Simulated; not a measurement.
Ti$_{8}$Al$_{24}$F: geometry relaxation (part 1 of 4)

- system: Ti$_{8}$Al$_{24}$F (slab, 33 atoms in the cell)
- method: DFT PBE, scalar-relativistic, plane waves, PAW, no spin polarisation

The structure derives from an entry of the Crystallography Open Database. The input holds or restrains some coordinates. Forces given for the steps count only the free coordinates. It belongs to a series of runs on one base structure; here: F at the far end of a hop. Figures and captions count atoms from 1; the log counts them from 0 in places.

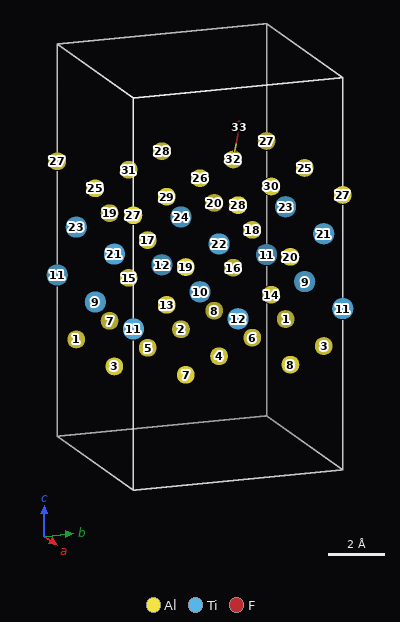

Figure 1. The input geometry (ball-and-stick view of the cell of the calculation, with the vacuum cut short, seen slightly off an axis; atoms are numbered from 1 in the order of the input). An atom can appear more than once, as a periodic image.

**The input**
```yaml
crystal:
  lattice:
    - [7.8665414453, 0.0, 0.0]
    - [0.0, 8.0154941106, 0.0]
    - [0.0, 0.0, 25.0747359992]
  atoms:
    - { symbol: Al, position: [0.25, 0.0, 0.3389866198] }
    - { symbol: Al, position: [0.25, 0.5, 0.3389866198] }
    - { symbol: Al, position: [0.75, 0.0, 0.3389866198] }
    - { symbol: Al, position: [0.75, 0.5, 0.3389866198] }
    - { symbol: Al, position: [0.5, 0.25, 0.3389866198] }
    - { symbol: Al, position: [0.5, 0.75, 0.3389866198] }
    - { symbol: Al, position: [0.0, 0.25, 0.3389866198] }
    - { symbol: Al, position: [0.0, 0.75, 0.3389866198] }
    - { symbol: Ti, position: [0.5, 0.0, 0.4145827906] }
    - { symbol: Ti, position: [0.5, 0.5, 0.4145827906] }
    - { symbol: Ti, position: [0.0, 0.0, 0.4145827906] }
    - { symbol: Ti, position: [0.0, 0.5, 0.4145827906] }
    - { symbol: Al, position: [0.75, 0.25, 0.4227658128] }
    - { symbol: Al, position: [0.75, 0.75, 0.4227658128] }
    - { symbol: Al, position: [0.25, 0.25, 0.4227658128] }
    - { symbol: Al, position: [0.25, 0.75, 0.4227658128] }
    - { symbol: Al, position: [0.5, 0.25, 0.4988611816] }
    - { symbol: Al, position: [0.5, 0.75, 0.4988611816] }
    - { symbol: Al, position: [0.0, 0.25, 0.4988611816] }
    - { symbol: Al, position: [0.0, 0.75, 0.4988611816] }
    - { symbol: Ti, position: [0.75, 0.0, 0.5056031676] }
    - { symbol: Ti, position: [0.75, 0.5, 0.5056031676] }
    - { symbol: Ti, position: [0.25, 0.0, 0.5056031676] }
    - { symbol: Ti, position: [0.25, 0.5, 0.5056031676] }
    - { symbol: Al, position: [0.5, 0.0, 0.5832137864] }
    - { symbol: Al, position: [0.5, 0.5, 0.5832137864] }
    - { symbol: Al, position: [0.0, 0.0, 0.5832137864] }
    - { symbol: Al, position: [0.0, 0.5, 0.5832137864] }
    - { symbol: Al, position: [0.75, 0.25, 0.5833062954] }
    - { symbol: Al, position: [0.75, 0.75, 0.5833062954] }
    - { symbol: Al, position: [0.25, 0.25, 0.5833062954] }
    - { symbol: Al, position: [0.25, 0.75, 0.5833062954] }
    - { symbol: F, position: [0.3659800696, 0.7367630078, 0.6417703843] }
basis:
  ecutwfc: 420
kpoints:
  mp_grid: { grid: [4, 4, 1] }
hamiltonian:
  xc: pbe
scf:
  occupations: { method: gaussian, width: 0.1 }
output:
  forces: true
  eigenvalues: true
  write_density: true
  write_potential: true
  elf: true
  volumetric_format: npy
relax:
  adjacent_minimum: "off"
  f_tol: 0.02
  max_steps: 70
  constraints: [{ sites: [0, 1, 2, 3, 4, 5, 6, 7, 8, 9, 10, 11, 12, 13, 14, 15] }]
efield:
  axis: 3
  dipole_correction: true
  ramp_width: 0.04
```

Hardware: 4 threads of Intel Xeon (Granite Rapids), 32 GiB of memory available, shared host.

Launched with:
```bash
dft run input.yaml --threads 4 --pin off --max-ram 10240MiB --backend cpu --events-out ev --progress --plain --runs-dir out
```

**What the program printed**
```
Engine: dft, x86_64-unknown-linux-gnu
Pseudopotentials: kind: paw
Pseudopotential: Al, paw, valence charge 3, recommended cutoff 420 eV (normal), Al.paw
Pseudopotential: Ti, paw, valence charge 12, recommended cutoff 420 eV (normal), Ti.paw
Pseudopotential: F, paw, valence charge 7, recommended cutoff 420 eV (normal), F.paw
Functional definition: PBE
  parameter kappa = 0.804
  parameter beta = 0.06672455060314922
  exchange = pbe_x(kappa = kappa, mu = beta*pi^2/3)
  correlation = pbe_c(beta = beta)
Crystal: 33 atoms, lattice volume = 1581.068 Å³
Basis set: ecut = 420 eV, 30887 PW (Γ), exchange–correlation on 108×108×360 points (8 copies of the dense FFT grid, shifted against one another)
Bands: 121, of which v1, the nominal top of the filled ones, is band 88 counted from 1 (87 counted from 0)
Symmetry: 1 space group operations
Space group: P1 (ITA 1), of the structure as read, at distance tolerance 1.2e-4 Å
k-points: 10 of 16 (time reversal used)
Non-local potential: Al, projectors of the file, l = 0: 2, l = 1: 2, l = 2: 1
Non-local potential: Ti, projectors of the file, l = 0: 3, l = 1: 2, l = 2: 3, l = 3: 1
Non-local potential: F, projectors of the file, l = 0: 2, l = 1: 2, l = 2: 1
PAW form: soft (Blöchl's): semilocal exchange-correlation on the pseudo side does not see the compensation charge
PAW one-centre angular grid: Al, 110 points (default); XC on 64 Gauss nodes
PAW one-centre angular grid: Ti, 590 points (default); XC on 64 Gauss nodes
PAW one-centre angular grid: F, 110 points (default); XC on 64 Gauss nodes
Initial density: superposition of atomic densities (neutral atoms: chi_scale 0, normalization atom), corrected by the library's trained network
Initial wavefunctions: pseudopotential atomic-orbital guess
Functional: x = pbe(κ = 0.804, μ = 0.2195149727645171), c = pbe(β = 0.06672455060314922)
SCF iter   1: F=—  HF=-33707.233435 eV  |F-HF|=—  |Δ(HF+E_count)|=         —  Δρ=2.62e-3  dr2=2.95e-1  ethr=1.77e-3  p=-0.096 e·Å  D=-1.09e-2 V/Å  ΔV_dip=0.27 eV  dr2_dipole=5.07e-2  V_vac-E_F(+/−)=4.51/4.23 eV  ⟨swp⟩=9.4  Hψ=6340  notcnv=0
efield: sawtooth ramp at fractional position 0.9704 (placed from the atoms, in the widest stretch of the axis that holds none; the zero of the levels goes with the place), width 0.0400; the density the first Hamiltonian is built on has a dipole p = -0.096 e·Å; the dipole correction subtracts the counter field D = -1.09e-2 V/Å, which shifts the + side's vacuum level by +0.27 eV against the − side's; the planar-averaged density in the ramp window peaks in size at 9.0e-6 e/Å³
preconditioner: auto → LDOS  [metal: Δε(μ)=0.016 eV  Ē_g=4.791 eV  σ=0.100 eV  W_gap=0.09  n_scr=194 (ndim 8)  ℏωp=9.7 eV  f_vac=0.571  D(μ)=14.09/eV (n_scr^D=58)  β→1.0]
SCF iter   2: F=—  HF=-33707.231184 eV  |F-HF|=—  |Δ(HF+E_count)|=   2.25e-3  Δρ=1.17e-3  dr2=4.96e-2  ethr=1.69e-4  p=-0.062 e·Å  D=-7.05e-3 V/Å  ΔV_dip=0.18 eV  dr2_dipole=7.97e-3  V_vac-E_F(+/−)=4.51/4.33 eV  ⟨swp⟩=2.0  Hψ=2022  notcnv=0  defer=218
SCF iter   3: F=—  HF=-33707.226472 eV  |F-HF|=—  |Δ(HF+E_count)|=   4.71e-3  Δρ=4.40e-4  dr2=5.59e-3  ethr=2.84e-5  p=-0.077 e·Å  D=-8.79e-3 V/Å  ΔV_dip=0.22 eV  dr2_dipole=3.10e-4  V_vac-E_F(+/−)=4.54/4.32 eV  ⟨swp⟩=2.1  Hψ=1592  notcnv=0  defer=218
SCF iter   4: F=—  HF=-33707.226925 eV  |F-HF|=—  |Δ(HF+E_count)|=   4.53e-4  Δρ=1.07e-4  dr2=2.20e-4  ethr=3.20e-6  p=-0.073 e·Å  D=-8.38e-3 V/Å  ΔV_dip=0.21 eV  dr2_dipole=2.07e-6  V_vac-E_F(+/−)=4.53/4.32 eV  ⟨swp⟩=3.1  Hψ=1799  notcnv=0  defer=128
SCF iter   5: F=—  HF=-33707.226970 eV  |F-HF|=—  |Δ(HF+E_count)|=   4.46e-5  Δρ=2.96e-5  dr2=1.93e-5  ethr=1.26e-7  p=-0.073 e·Å  D=-8.40e-3 V/Å  ΔV_dip=0.21 eV  dr2_dipole=1.61e-7  V_vac-E_F(+/−)=4.53/4.32 eV  ⟨swp⟩=2.1  Hψ=1607  notcnv=0  defer=102
iter 6 did not close the SCF: its close was put off until two iterations running show no level that it waits for move by more than its bar (scf_convergence_deferred on its scf_iter line)
SCF iter   6: F=-33707.226974 eV  HF=-33707.226974 eV  |F-HF|=2.09e-7  |Δ(HF+E_count)|=   4.51e-6  Δρ=1.40e-5  dr2=2.97e-6  ethr=5.71e-9  p=-0.073 e·Å  D=-8.36e-3 V/Å  ΔV_dip=0.21 eV  dr2_dipole=2.14e-7  V_vac-E_F(+/−)=4.53/4.32 eV  ⟨swp⟩=24.7  Hψ=13598  notcnv=0
SCF iter   7: F=-33707.226976 eV  HF=-33707.226976 eV  |F-HF|=3.06e-7  |Δ(HF+E_count)|=   1.38e-6  Δρ=2.18e-6  dr2=1.14e-7  ethr=1.70e-9  p=-0.073 e·Å  D=-8.37e-3 V/Å  ΔV_dip=0.21 eV  dr2_dipole=9.35e-9  V_vac-E_F(+/−)=4.53/4.32 eV  ⟨swp⟩=10.7  Hψ=9018  notcnv=0
SCF 1 converged in 7 iterations: F = -33707.226976 eV  dr2 = 1.14e-7
  greatest PAW one-centre occupation: 0.999 electrons in one spin orbital (limit 2), on the Ti atom at site 20 (counted from 0), in its partial waves of l = 0
relax step   1: F+E_penalty+E_count = -33707.22697614 eV  Δ(F+E_penalty+E_count) = +0.000e0 eV  max|allowed force component| = 5.896e-1 eV/Å  Δτ_max = 0.0000 Å  (7 SCF iters, dr2 threshold 1.00e-5 eV, accepted)
Initial density: handed on by an earlier stage of this run
Initial wavefunctions: those handed on with the density
iter 1 solved again at ethr=2.78e-4 eV; its pass at ethr=3.10e-3 eV (dr2=4.87e-1 eV) is discarded
SCF iter   1: F=—  HF=-33707.431529 eV  |F-HF|=—  |Δ(HF+E_count)|=         —  Δρ=3.24e-3  dr2=4.92e-1  ethr=2.78e-4  p=-0.073 e·Å  D=-8.37e-3 V/Å  ΔV_dip=0.21 eV  dr2_dipole=1.12e-3  V_vac-E_F(+/−)=4.56/4.35 eV  ⟨swp⟩=1.0  Hψ=3775  notcnv=0  defer=222
efield: sawtooth ramp at fractional position 0.9704 (handed on by an earlier solve), width 0.0400; the density the first Hamiltonian is built on has a dipole p = -0.073 e·Å; the dipole correction subtracts the counter field D = -8.37e-3 V/Å, which shifts the + side's vacuum level by +0.21 eV against the − side's; the planar-averaged density in the ramp window peaks in size at 7.1e-7 e/Å³
preconditioner: auto → LDOS  [metal: Δε(μ)=0.018 eV  Ē_g=4.784 eV  σ=0.100 eV  W_gap=0.10  n_scr=194 (ndim 8)  ℏωp=9.7 eV  f_vac=0.572  D(μ)=13.36/eV (n_scr^D=56)  β→1.0]
SCF iter   2: F=—  HF=-33707.389932 eV  |F-HF|=—  |Δ(HF+E_count)|=   4.16e-2  Δρ=2.18e-3  dr2=2.37e-1  ethr=2.78e-4  p=-0.047 e·Å  D=-5.40e-3 V/Å  ΔV_dip=0.14 eV  dr2_dipole=5.89e-3  V_vac-E_F(+/−)=4.47/4.33 eV  ⟨swp⟩=2.6  Hψ=1652  notcnv=0  defer=222
SCF iter   3: F=—  HF=-33707.366663 eV  |F-HF|=—  |Δ(HF+E_count)|=   2.33e-2  Δρ=5.53e-4  dr2=1.47e-2  ethr=1.36e-4  p=-0.076 e·Å  D=-8.66e-3 V/Å  ΔV_dip=0.22 eV  dr2_dipole=8.57e-4  V_vac-E_F(+/−)=4.55/4.33 eV  ⟨swp⟩=2.0  Hψ=1549  notcnv=0  defer=222
SCF iter   4: F=—  HF=-33707.366115 eV  |F-HF|=—  |Δ(HF+E_count)|=   5.48e-4  Δρ=1.01e-4  dr2=2.16e-4  ethr=8.40e-6  p=-0.070 e·Å  D=-8.01e-3 V/Å  ΔV_dip=0.20 eV  dr2_dipole=1.23e-6  V_vac-E_F(+/−)=4.54/4.33 eV  ⟨swp⟩=2.0  Hψ=1773  notcnv=0  defer=225
SCF iter   5: F=—  HF=-33707.366186 eV  |F-HF|=—  |Δ(HF+E_count)|=   7.04e-5  Δρ=2.90e-5  dr2=3.04e-5  ethr=1.24e-7  p=-0.070 e·Å  D=-8.04e-3 V/Å  ΔV_dip=0.20 eV  dr2_dipole=2.39e-7  V_vac-E_F(+/−)=4.54/4.33 eV  ⟨swp⟩=3.4  Hψ=2217  notcnv=0  defer=225
SCF iter   6: F=-33707.366197 eV  HF=-33707.366197 eV  |F-HF|=2.03e-7  |Δ(HF+E_count)|=   1.10e-5  Δρ=1.26e-5  dr2=3.06e-6  ethr=1.24e-8  p=-0.070 e·Å  D=-8.05e-3 V/Å  ΔV_dip=0.20 eV  dr2_dipole=5.34e-9  V_vac-E_F(+/−)=4.54/4.33 eV  ⟨swp⟩=26.3  Hψ=13935  notcnv=0
SCF 2 converged in 6 iterations: F = -33707.366197 eV  dr2 = 3.06e-6
[... from here on the iterations of each SCF are left out, up to the last one ...]
relax step   2: F+E_penalty+E_count = -33707.36619708 eV  Δ(F+E_penalty+E_count) = -1.392e-1 eV  max|allowed force component| = 2.165e-1 eV/Å  Δτ_max = 0.1630 Å  (6 SCF iters, dr2 threshold 2.17e-5 eV, accepted)
efield: sawtooth ramp at fractional position 0.9704 (handed on by an earlier solve), width 0.0400; the density the first Hamiltonian is built on has a dipole p = -0.070 e·Å; the dipole correction subtracts the counter field D = -8.05e-3 V/Å, which shifts the + side's vacuum level by +0.20 eV against the − side's; the planar-averaged density in the ramp window peaks in size at 9.3e-7 e/Å³
preconditioner: auto → LDOS  [metal: Δε(μ)=0.024 eV  Ē_g=4.776 eV  σ=0.100 eV  W_gap=0.13  n_scr=194 (ndim 8)  ℏωp=9.7 eV  f_vac=0.570  D(μ)=13.11/eV (n_scr^D=48)  β→1.0]
SCF 3 converged in 6 iterations: F = -33707.399588 eV  dr2 = 6.29e-7
relax step   3: F+E_penalty+E_count = -33707.39958765 eV  Δ(F+E_penalty+E_count) = -3.339e-2 eV  max|allowed force component| = 6.903e-2 eV/Å  Δτ_max = 0.0876 Å  (6 SCF iters, dr2 threshold 2.93e-6 eV, accepted)
efield: sawtooth ramp at fractional position 0.9704 (handed on by an earlier solve), width 0.0400; the density the first Hamiltonian is built on has a dipole p = -0.073 e·Å; the dipole correction subtracts the counter field D = -8.40e-3 V/Å, which shifts the + side's vacuum level by +0.21 eV against the − side's; the planar-averaged density in the ramp window peaks in size at 1.1e-6 e/Å³
preconditioner: auto → LDOS  [metal: Δε(μ)=0.027 eV  Ē_g=4.772 eV  σ=0.100 eV  W_gap=0.15  n_scr=194 (ndim 8)  ℏωp=9.7 eV  f_vac=0.570  D(μ)=12.86/eV (n_scr^D=48)  β→1.0]
SCF 4 converged in 6 iterations: F = -33707.406522 eV  dr2 = 3.16e-7
relax step   4: F+E_penalty+E_count = -33707.40652161 eV  Δ(F+E_penalty+E_count) = -6.934e-3 eV  max|allowed force component| = 7.414e-2 eV/Å  Δτ_max = 0.1055 Å  (6 SCF iters, dr2 threshold 4.85e-7 eV, accepted)
efield: sawtooth ramp at fractional position 0.9704 (handed on by an earlier solve), width 0.0400; the density the first Hamiltonian is built on has a dipole p = -0.055 e·Å; the dipole correction subtracts the counter field D = -6.24e-3 V/Å, which shifts the + side's vacuum level by +0.16 eV against the − side's; the planar-averaged density in the ramp window peaks in size at 1.2e-6 e/Å³
preconditioner: auto → LDOS  [metal: Δε(μ)=0.025 eV  Ē_g=4.776 eV  σ=0.100 eV  W_gap=0.14  n_scr=194 (ndim 8)  ℏωp=9.7 eV  f_vac=0.570  D(μ)=12.80/eV (n_scr^D=48)  β→1.0]
SCF 5 converged in 6 iterations: F = -33707.412567 eV  dr2 = 8.70e-8
relax step   5: F+E_penalty+E_count = -33707.41256740 eV  Δ(F+E_penalty+E_count) = -6.046e-3 eV  max|allowed force component| = 9.123e-2 eV/Å  Δτ_max = 0.0718 Å  (6 SCF iters, dr2 threshold 5.59e-7 eV, accepted)
efield: sawtooth ramp at fractional position 0.9704 (handed on by an earlier solve), width 0.0400; the density the first Hamiltonian is built on has a dipole p = -0.046 e·Å; the dipole correction subtracts the counter field D = -5.26e-3 V/Å, which shifts the + side's vacuum level by +0.13 eV against the − side's; the planar-averaged density in the ramp window peaks in size at 1.1e-6 e/Å³
preconditioner: auto → LDOS  [metal: Δε(μ)=0.019 eV  Ē_g=4.789 eV  σ=0.100 eV  W_gap=0.11  n_scr=194 (ndim 8)  ℏωp=9.7 eV  f_vac=0.571  D(μ)=12.66/eV (n_scr^D=48)  β→1.0]
SCF 6 converged in 6 iterations: F = -33707.443782 eV  dr2 = 8.51e-7
relax step   6: F+E_penalty+E_count = -33707.44378184 eV  Δ(F+E_penalty+E_count) = -3.121e-2 eV  max|allowed force component| = 2.005e-1 eV/Å  Δτ_max = 0.1954 Å  (6 SCF iters, dr2 threshold 8.32e-6 eV, accepted)
efield: sawtooth ramp at fractional position 0.9704 (handed on by an earlier solve), width 0.0400; the density the first Hamiltonian is built on has a dipole p = -0.020 e·Å; the dipole correction subtracts the counter field D = -2.28e-3 V/Å, which shifts the + side's vacuum level by +0.06 eV against the − side's; the planar-averaged density in the ramp window peaks in size at 9.9e-7 e/Å³
preconditioner: auto → LDOS  [metal: Δε(μ)=0.015 eV  Ē_g=4.815 eV  σ=0.100 eV  W_gap=0.09  n_scr=194 (ndim 8)  ℏωp=9.7 eV  f_vac=0.571  D(μ)=12.73/eV (n_scr^D=48)  β→1.0]
SCF 7 converged in 5 iterations: F = -33707.511657 eV  dr2 = 2.72e-5
  Residual-converged pass: ⟨swp⟩=1.0  Hψ=1250  notcnv=0  max |occ|·‖R‖ = 7.1e-9 eV (tolerance 1.0e-8 eV)  dr2=2.72e-5  dr2_onsite=3.95e-7  max |Δocc| = 5.8e-11
relax step   7: F+E_penalty+E_count = -33707.51165703 eV  Δ(F+E_penalty+E_count) = -6.788e-2 eV  max|allowed force component| = 2.444e-1 eV/Å  Δτ_max = 0.1911 Å  (5 SCF iters, dr2 threshold 4.02e-5 eV, accepted)
efield: sawtooth ramp at fractional position 0.9704 (handed on by an earlier solve), width 0.0400; the density the first Hamiltonian is built on has a dipole p = 0.013 e·Å; the dipole correction subtracts the counter field D = 1.44e-3 V/Å, which shifts the + side's vacuum level by -0.04 eV against the − side's; the planar-averaged density in the ramp window peaks in size at 1.1e-6 e/Å³
preconditioner: auto → LDOS  [metal: Δε(μ)=0.015 eV  Ē_g=4.838 eV  σ=0.100 eV  W_gap=0.09  n_scr=194 (ndim 8)  ℏωp=9.7 eV  f_vac=0.571  D(μ)=12.80/eV (n_scr^D=48)  β→1.0]
SCF 8 converged in 5 iterations: F = -33707.552711 eV  dr2 = 1.20e-5
relax step   8: F+E_penalty+E_count = -33707.55271130 eV  Δ(F+E_penalty+E_count) = -4.105e-2 eV  max|allowed force component| = 1.193e-1 eV/Å  Δτ_max = 0.1332 Å  (5 SCF iters, dr2 threshold 5.97e-5 eV, accepted)
efield: sawtooth ramp at fractional position 0.9704 (handed on by an earlier solve), width 0.0400; the density the first Hamiltonian is built on has a dipole p = 0.031 e·Å; the dipole correction subtracts the counter field D = 3.50e-3 V/Å, which shifts the + side's vacuum level by -0.09 eV against the − side's; the planar-averaged density in the ramp window peaks in size at 1.0e-6 e/Å³
preconditioner: auto → LDOS  [metal: Δε(μ)=0.018 eV  Ē_g=4.840 eV  σ=0.100 eV  W_gap=0.10  n_scr=194 (ndim 8)  ℏωp=9.7 eV  f_vac=0.571  D(μ)=12.90/eV (n_scr^D=48)  β→1.0]
SCF 9 converged in 5 iterations: F = -33707.559876 eV  dr2 = 6.92e-7
  Residual-converged pass: ⟨swp⟩=1.1  Hψ=1251  notcnv=0  max |occ|·‖R‖ = 7.1e-9 eV (tolerance 1.0e-8 eV)  dr2=6.92e-7  dr2_onsite=2.06e-8  max |Δocc| = 2.1e-11
```

Run time: the PBE relaxation behind this (33 atoms in its input) needed 5.9 min of wall time on 4 threads of Intel Xeon 6975P-C (Granite Rapids). The machine was shared with other jobs. The program was a development build.
